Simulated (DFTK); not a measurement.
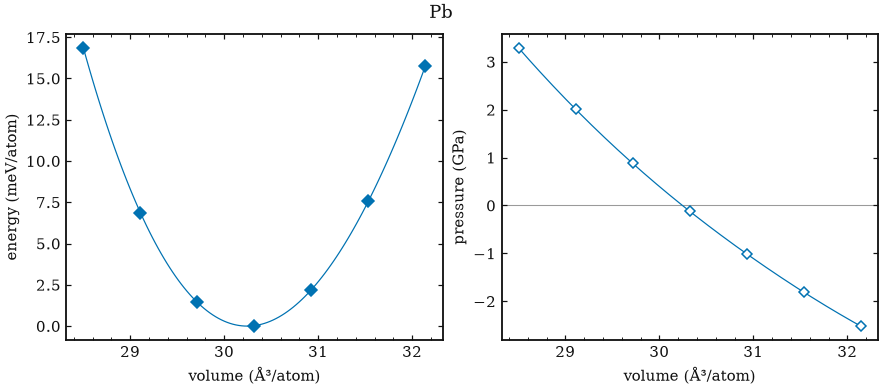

Plotted: energy and pressure against volume for Pb, space group Fm-3m (No. 225).

Cell as given: a = 3.500 Å, b = 3.500 Å, c = 3.500 Å, α = 60.00°, β = 60.00°, γ = 60.00°; 1 atom.

Calculation (DFTK 0.8.2): plane-wave DFT, no spin polarisation; energies at scaled volumes of the given cell, shape and fractions fixed, counted from the fit's minimum, third-order Birch-Murnaghan fit. Level: PBEsol.

k mesh 7×7×7; occupations Fermi–Dirac; smearing width 0.05 eV; potentials spms pbe 1.0; wave cutoff 1225 eV.

How stiff is the solid, and where is its volume at rest?

A third-order Birch–Murnaghan fit gives V0 = 30.25 Å³/atom, B0 = 47.9 GPa and B′ = 4.9.

How does the pressure vary with volume?

It falls from 3.29 GPa at volume 28.50 Å³/atom to −2.52 GPa at 32.14 Å³/atom, and changes sign near 30.25 Å³/atom.

Limits of the calculation: spin-orbit coupling left out, heavy elements.

The PBEsol equation of state behind this took 12 min of wall time on one thread of Intel Xeon Platinum 8488C (Sapphire Rapids). Command: `julia --threads=1 run.jl`. The host was shared with other jobs, which can slow a run.
